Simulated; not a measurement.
BeAl$_{23}$N$_{24}$: field-gradient calculation (part 1 of 3)

- system: BeAl$_{23}$N$_{24}$ (defect cell, 48 atoms in the cell)
- method: DFT, PBE, plane waves, PAW, spin-polarised

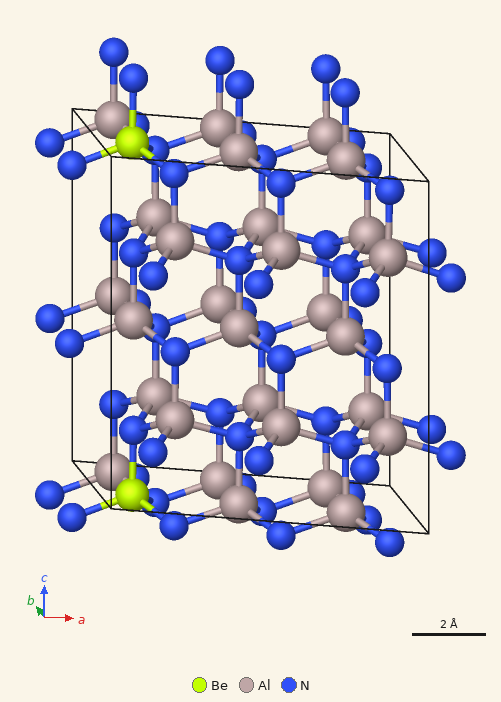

*The structure (ball-and-stick view of the cell of the calculation, seen at an oblique angle; bonded neighbours outside the cell are drawn too). An atom can appear more than once, as a periodic image.*

Near neighbours in the periodic cell (some may lie outside the picture): Be has 4 N at 1.78 to 1.86 Å; Al has 4 N at 1.88 to 1.93 Å; N has 3 Al at 1.88 to 1.91 Å and 1 Be at 1.78 to 1.86 Å; N has 4 Al at 1.89 to 1.93 Å.

Input:
```yaml
crystal:
  lattice:
    - [9.339, 0.0, 0.0]
    - [-3.113, 5.391874164, 0.0]
    - [0.0, 0.0, 9.962]
  atoms:
    - { symbol: Be, position: [0.1066803836, 0.3305472276, 0.002144683], spin: 1.0 }
    - { symbol: Al, position: [0.1110368002, 0.3332611058, 0.497968701] }
    - { symbol: Al, position: [0.1098347713, 0.8323232633, -0.0007448946] }
    - { symbol: Al, position: [0.112007794, 0.8340057162, 0.498963562] }
    - { symbol: Al, position: [0.4421658901, 0.3339607602, -0.0006171565] }
    - { symbol: Al, position: [0.4437813826, 0.3329551273, 0.4995290304] }
    - { symbol: Al, position: [0.4413138722, 0.8286661909, -0.0005528273] }
    - { symbol: Al, position: [0.4435196814, 0.8325423152, 0.4994274186] }
    - { symbol: Al, position: [0.779998623, 0.3322887357, -0.0006012701] }
    - { symbol: Al, position: [0.778108009, 0.3323832034, 0.499673741] }
    - { symbol: Al, position: [0.781204053, 0.8386868338, -0.0005084853] }
    - { symbol: Al, position: [0.7784195809, 0.834992883, 0.4995339544] }
    - { symbol: Al, position: [0.2213185919, 0.1686443482, 0.2450946243] }
    - { symbol: Al, position: [0.2212069966, 0.168737018, 0.7532061577] }
    - { symbol: Al, position: [0.2212659492, 0.6632863154, 0.2451656409] }
    - { symbol: Al, position: [0.2209867661, 0.6628487415, 0.7532108386] }
    - { symbol: Al, position: [0.5554124306, 0.1665042547, 0.2492897867] }
    - { symbol: Al, position: [0.5551022989, 0.1658870177, 0.7503673701] }
    - { symbol: Al, position: [0.5558192411, 0.6669055512, 0.2494415538] }
    - { symbol: Al, position: [0.5561437389, 0.6675333265, 0.7499626241] }
    - { symbol: Al, position: [0.8912111911, 0.1685023062, 0.2456471218] }
    - { symbol: Al, position: [0.8923208354, 0.1693160429, 0.7538218868] }
    - { symbol: Al, position: [0.8888253167, 0.6664645868, 0.2496086771] }
    - { symbol: Al, position: [0.8890862023, 0.6667360369, 0.7496293502] }
    - { symbol: "N", position: [0.1108554965, 0.333165135, 0.1853325447] }
    - { symbol: "N", position: [0.1114246233, 0.3335109313, 0.6887640735] }
    - { symbol: "N", position: [0.1104939345, 0.8328422034, 0.1908130558] }
    - { symbol: "N", position: [0.112181234, 0.834121246, 0.6916977615] }
    - { symbol: "N", position: [0.4450547278, 0.3339049798, 0.1910215725] }
    - { symbol: "N", position: [0.4438717454, 0.3332037235, 0.6915084887] }
    - { symbol: "N", position: [0.4449984407, 0.8336244688, 0.1910885522] }
    - { symbol: "N", position: [0.4433290095, 0.8321831552, 0.6913009904] }
    - { symbol: "N", position: [0.7774432839, 0.3335772987, 0.1910407803] }
    - { symbol: "N", position: [0.7782468384, 0.3322748211, 0.6916192962] }
    - { symbol: "N", position: [0.777725386, 0.8327595773, 0.1911270562] }
    - { symbol: "N", position: [0.7788678894, 0.8355622142, 0.6913218135] }
    - { symbol: "N", position: [0.2221284044, 0.1668419829, 0.4388563524] }
    - { symbol: "N", position: [0.2186627036, 0.1710771173, 0.9441272138] }
    - { symbol: "N", position: [0.2219845342, 0.6662324578, 0.4388119649] }
    - { symbol: "N", position: [0.2181839496, 0.6562535763, 0.944131045] }
    - { symbol: "N", position: [0.55550383, 0.166582769, 0.4413240286] }
    - { symbol: "N", position: [0.5549458717, 0.1655564867, 0.9415589444] }
    - { symbol: "N", position: [0.5557491388, 0.6668778455, 0.4413495469] }
    - { symbol: "N", position: [0.5573933199, 0.6686995611, 0.9410157606] }
    - { symbol: "N", position: [0.88924935, 0.1670362916, 0.4389106998] }
    - { symbol: "N", position: [0.8979028962, 0.1736779102, 0.9445732936] }
    - { symbol: "N", position: [0.8889856415, 0.6666288253, 0.4416225532] }
    - { symbol: "N", position: [0.8880473508, 0.6658265132, 0.9404662966] }
magnetization:
  spin_polarized: true
kpoints:
  mp_grid: { grid: [3, 4, 2] }
scf:
  occupations: { method: fermi_dirac, width: 0.01 }
  eigensolver: { kind: davidson }
  algorithm: density_mixing
hamiltonian:
  xc: pbe
  pseudopotentials: { kind: paw }
output:
  forces: true
  stress: true
  populations: true
  efg:
    quadrupole_moments_barn: { Be: 0.05288, Al: 0.1466, "N": 0.02044 }
    contact_densities: true
basis:
  precision: f64
```

Command:
```bash
dft run input.yaml --threads 4 --pin off --max-ram 10240MiB --backend cpu --events-out ev --progress --plain --runs-dir out
```

The program's output:
```
Engine: dft, aarch64-unknown-linux-gnu
Pseudopotentials: kind: paw
Pseudopotential: Be, paw, valence charge 2, recommended cutoff 420 eV (normal), Be.paw
Pseudopotential: Al, paw, valence charge 3, recommended cutoff 420 eV (normal), Al.paw
Pseudopotential: N, paw, valence charge 5, recommended cutoff 420 eV (normal), N.paw
Functional definition: PBE
  parameter kappa = 0.804
  parameter beta = 0.06672455060314922
  exchange = pbe_x(kappa = kappa, mu = beta*pi^2/3)
  correlation = pbe_c(beta = beta)
Crystal: 48 atoms, lattice volume = 501.634 Å³
Basis set: ecut = 420 eV, 9817 PW (Γ), exchange–correlation on 128×90×144 points (8 copies of the dense FFT grid, shifted against one another)
Bands: 144, of which v1, the nominal top of the filled ones, is band 96 counted from 1 (95 counted from 0)
Symmetry: 1 space group operations
Space group: P1 (ITA 1), of the structure as read, at distance tolerance 7.9e-5 Å
Magnetic group: BNS 1.1 (UNI 1), of the structure as read, at distance tolerance 7.9e-5 Å
k-points: 14 of 24 (time reversal used)
Non-local potential: Be, projectors of the file, l = 0: 2, l = 1: 2, l = 2: 1
Non-local potential: Al, projectors of the file, l = 0: 2, l = 1: 2, l = 2: 1
Non-local potential: N, projectors of the file, l = 0: 2, l = 1: 2, l = 2: 1
PAW form: soft (Blöchl's): semilocal exchange-correlation on the pseudo side does not see the compensation charge
PAW one-centre angular grid: Be, 110 points (default); XC on 64 Gauss nodes
PAW one-centre angular grid: Al, 110 points (default); XC on 64 Gauss nodes
PAW one-centre angular grid: N, 110 points (default); XC on 64 Gauss nodes
Initial density: superposition of atomic densities (chi_scale 0.1, normalization cell, long waves kept (reshape's long-wave potential 0.04 eV rms))
Starting moments: Σ|m| = 1 μB on 1 of 48 sites
Initial wavefunctions: pseudopotential atomic-orbital guess
Functional: x = pbe(κ = 0.804, μ = 0.2195149727645171), c = pbe(β = 0.06672455060314922)
iter 1 solved again at ethr=5.88e-2 eV; its pass at ethr=1.00e-1 eV (dr2=1.12e2 eV) is discarded
SCF iter   1: F=—  HF=-21766.536752 eV  |F-HF|=—  |Δ(HF+E_count)|=         —  Δρ=6.80e-2 (↑6.80e-2 ↓6.78e-2)  dr2=1.13e2  dr2_m=6.26e-2  M=0.198 μB ∫|m|=0.279 μB  β_m=0.30  ethr=5.88e-2  ⟨swp⟩=2.0  Hψ=23141  notcnv=0
preconditioner: auto → Kerker (q_TF=auto, 2.323 Å⁻¹)  [metal: Δε(μ)=0.013 eV  Ē_g=14.163 eV  σ=0.010 eV  W_gap=0.31  n_scr=96 (ndim 8)  ℏωp=22.9 eV  f_vac=0.000  D(μ)=7.98/eV (n_scr^D=44)]
spin=Collinear: Kerker preconditioning applied to the charge; magnetization (m = ρ↑ − ρ↓) channel mixes plain (no charge-response kernel on spin).
SCF iter   2: F=—  HF=-21743.442723 eV  |F-HF|=—  |Δ(HF+E_count)|=    2.31e1  Δρ=3.91e-2 (↑3.91e-2 ↓3.88e-2)  dr2=3.91e1  dr2_m=3.26e-2  M=0.229 μB ∫|m|=0.272 μB  β_m=0.30  ethr=5.88e-2  ⟨swp⟩=2.0  Hψ=8064  notcnv=0
iter 3 solved again at ethr=1.85e-3 eV; its pass at ethr=2.05e-2 eV (dr2=3.53e0 eV) is discarded
SCF iter   3: F=—  HF=-21734.409893 eV  |F-HF|=—  |Δ(HF+E_count)|=    9.03e0  Δρ=1.97e-2 (↑1.94e-2 ↓1.97e-2)  dr2=3.58e0  dr2_m=1.62e-2  M=0.198 μB ∫|m|=0.232 μB  β_m=0.30  ethr=1.85e-3  ⟨swp⟩=4.3  Hψ=20070  notcnv=0  defer=27
SCF iter   4: F=—  HF=-21734.303092 eV  |F-HF|=—  |Δ(HF+E_count)|=   1.07e-1  Δρ=7.82e-3 (↑7.73e-3 ↓7.82e-3)  dr2=1.54e0  dr2_m=9.42e-3  M=0.166 μB ∫|m|=0.203 μB  β_m=0.30  ethr=1.85e-3  ⟨swp⟩=3.8  Hψ=9625  notcnv=0  defer=32
SCF iter   5: F=—  HF=-21734.071339 eV  |F-HF|=—  |Δ(HF+E_count)|=   2.32e-1  Δρ=2.40e-3 (↑2.28e-3 ↓2.40e-3)  dr2=4.36e-2  dr2_m=5.01e-3  M=0.172 μB ∫|m|=0.197 μB  β_m=0.30  ethr=8.08e-4  ⟨swp⟩=4.5  Hψ=8583  notcnv=0  defer=49
SCF iter   6: F=—  HF=-21734.108326 eV  |F-HF|=—  |Δ(HF+E_count)|=   3.70e-2  Δρ=2.07e-3 (↑1.86e-3 ↓2.07e-3)  dr2=5.75e-2  dr2_m=2.98e-3  M=0.168 μB ∫|m|=0.186 μB  β_m=0.30  ethr=2.28e-5  ⟨swp⟩=7.4  Hψ=15430  notcnv=0  defer=20
SCF iter   7: F=—  HF=-21734.127900 eV  |F-HF|=—  |Δ(HF+E_count)|=   1.96e-2  Δρ=1.45e-3 (↑1.45e-3 ↓1.32e-3)  dr2=2.89e-2  dr2_m=1.82e-3  M=0.164 μB ∫|m|=0.180 μB  β_m=0.30  ethr=2.28e-5  ⟨swp⟩=5.3  Hψ=13594  notcnv=0  defer=6
Mixer restart at iter 7: flushing history
spin-set hold released at iteration 7 (site moments contracting): the magnetisation degrees of freedom join the quasi-Newton model from the next iteration; the mixer history was flushed
SCF iter   8: F=—  HF=-21734.123340 eV  |F-HF|=—  |Δ(HF+E_count)|=   4.56e-3  Δρ=8.70e-4 (↑8.70e-4 ↓7.79e-4)  dr2=9.36e-3  dr2_m=1.07e-3  M=0.164 μB ∫|m|=0.178 μB  β_m=0.50  ethr=1.51e-5  ⟨swp⟩=2.2  Hψ=8072  notcnv=0  defer=4
SCF iter   9: F=—  HF=-21734.123683 eV  |F-HF|=—  |Δ(HF+E_count)|=   3.43e-4  Δρ=3.06e-4 (↑2.39e-4 ↓3.06e-4)  dr2=6.42e-4  dr2_m=2.18e-4  M=0.165 μB ∫|m|=0.177 μB  β_m=0.75  ethr=4.90e-6  ⟨swp⟩=6.1  Hψ=12628  notcnv=0  defer=14
SCF iter  10: F=—  HF=-21734.124357 eV  |F-HF|=—  |Δ(HF+E_count)|=   6.74e-4  Δρ=2.50e-4 (↑2.50e-4 ↓1.36e-4)  dr2=6.87e-4  dr2_m=5.32e-5  M=0.184 μB ∫|m|=0.198 μB  β_m=0.77  ethr=3.36e-7  ⟨swp⟩=4.6  Hψ=10952  notcnv=0  defer=6
SCF iter  11: F=—  HF=-21734.124255 eV  |F-HF|=—  |Δ(HF+E_count)|=   1.02e-4  Δρ=1.01e-4 (↑9.93e-5 ↓1.01e-4)  dr2=1.19e-4  dr2_m=2.95e-5  M=0.191 μB ∫|m|=0.206 μB  β_m=0.88  ethr=3.36e-7  ⟨swp⟩=2.6  Hψ=7055  notcnv=0  defer=1
SCF iter  12: F=—  HF=-21734.124296 eV  |F-HF|=—  |Δ(HF+E_count)|=   4.16e-5  Δρ=1.06e-4 (↑1.06e-4 ↓7.67e-5)  dr2=1.45e-4  dr2_m=1.62e-5  M=0.207 μB ∫|m|=0.223 μB  β_m=0.84  ethr=6.25e-8  ⟨swp⟩=4.0  Hψ=9497  notcnv=0
SCF iter  13: F=—  HF=-21734.124294 eV  |F-HF|=—  |Δ(HF+E_count)|=   2.42e-6  Δρ=3.68e-5 (↑2.34e-5 ↓3.68e-5)  dr2=2.22e-5  dr2_m=9.41e-7  M=0.219 μB ∫|m|=0.238 μB  β_m=0.92  ethr=6.25e-8  ⟨swp⟩=3.3  Hψ=7220  notcnv=0
SCF iter  14: F=—  HF=-21734.122186 eV  |F-HF|=—  |Δ(HF+E_count)|=   2.11e-3  Δρ=2.00e-5 (↑2.00e-5 ↓1.42e-5)  dr2=8.17e-6  dr2_m=1.81e-7  M=0.220 μB ∫|m|=0.240 μB  β_m=0.81  ethr=1.16e-8  ⟨swp⟩=3.9  Hψ=9608  notcnv=0
SCF iter  15: F=—  HF=-21734.122185 eV  |F-HF|=—  |Δ(HF+E_count)|=   8.07e-7  Δρ=6.84e-6 (↑6.84e-6 ↓6.04e-6)  dr2=1.76e-6  dr2_m=5.49e-8  M=0.221 μB ∫|m|=0.240 μB  β_m=0.91  ethr=4.28e-9  ⟨swp⟩=3.0  Hψ=6868  notcnv=0
SCF iter  16: F=—  HF=-21734.122185 eV  |F-HF|=—  |Δ(HF+E_count)|=   1.65e-7  Δρ=4.35e-6 (↑4.08e-6 ↓4.35e-6)  dr2=4.32e-7  dr2_m=3.44e-8  M=0.222 μB ∫|m|=0.242 μB  β_m=0.84  ethr=9.22e-10  ⟨swp⟩=3.4  Hψ=7606  notcnv=0
SCF iter  17: F=—  HF=-21734.122185 eV  |F-HF|=—  |Δ(HF+E_count)|=   6.12e-9  Δρ=2.25e-6 (↑2.16e-6 ↓2.25e-6)  dr2=1.68e-7  dr2_m=9.25e-9  M=0.221 μB ∫|m|=0.242 μB  β_m=0.85  ethr=2.26e-10  ⟨swp⟩=3.0  Hψ=7596  notcnv=0
SCF iter  18: F=—  HF=-21734.122185 eV  |F-HF|=—  |Δ(HF+E_count)|=   8.17e-9  Δρ=1.27e-6 (↑1.08e-6 ↓1.27e-6)  dr2=4.91e-8  dr2_m=3.60e-9  M=0.221 μB ∫|m|=0.241 μB  β_m=0.92  ethr=8.81e-11  ⟨swp⟩=3.0  Hψ=6870  notcnv=0
SCF iter  19: F=—  HF=-21734.122185 eV  |F-HF|=—  |Δ(HF+E_count)|=  6.69e-10  Δρ=5.68e-7 (↑4.86e-7 ↓5.68e-7)  dr2=8.15e-9  dr2_m=4.40e-10  M=0.221 μB ∫|m|=0.241 μB  β_m=0.93  ethr=2.57e-11  ⟨swp⟩=3.1  Hψ=7545  notcnv=0
SCF iter  20: F=-21734.122185 eV  HF=-21734.122185 eV  |F-HF|=1.53e-9  |Δ(HF+E_count)|=  6.55e-11  Δρ=3.03e-7 (↑3.03e-7 ↓3.03e-7)  dr2=1.97e-9  dr2_m=1.36e-10  M=0.221 μB ∫|m|=0.241 μB  ethr=4.27e-12  ⟨swp⟩=3.3  Hψ=7874  notcnv=0
SCF 1 converged in 20 iterations: F = -21734.122185 eV  dr2 = 1.97e-9
  Residual-converged pass: ⟨swp⟩=2.0  Hψ=5190  notcnv=0  max |occ|·‖R‖ = 6.2e-6 eV (tolerance 6.7e-6 eV)  dr2=2.02e-9  dr2_m=1.42e-10  dr2_onsite=1.11e-10  max |Δocc| = 2.0e-11
  greatest PAW one-centre occupation: 0.790 electrons in one spin orbital (limit 2), on the N atom at site 39 (counted from 0), in its partial waves of l = 0
```

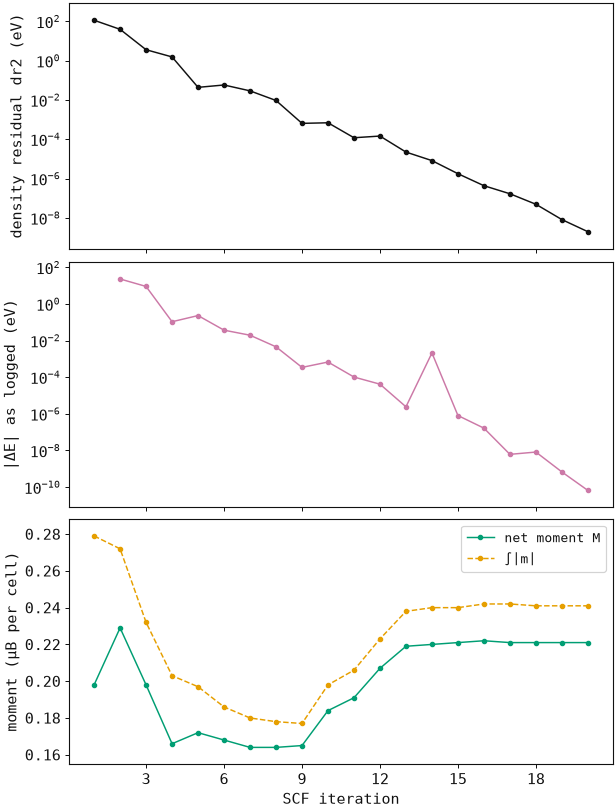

*Convergence of the self-consistent field: density residual dr2, size of the energy change and magnetic moment against the SCF iteration.*

The residual falls almost steadily, with no more than small rises. The net moment stays at 0.2 μB per cell.

```
SCF converged after 20 iterations
Magnetization: 0.2210 μB (95.6105 up, 95.3895 down)
Absolute magnetization: 0.2418 μB (∫|ρ↑−ρ↓|, with the PAW one-centre terms)
Spin contamination: 0.0080 ħ² per cell (⟨S²⟩ above its minimum at these occupations)
```

The run behind this (48 atoms in its input) took 4.9 min of wall time on 4 threads of Arm Neoverse V2, with a peak memory of 2.3 GiB. The host was shared, and the program was a development build.
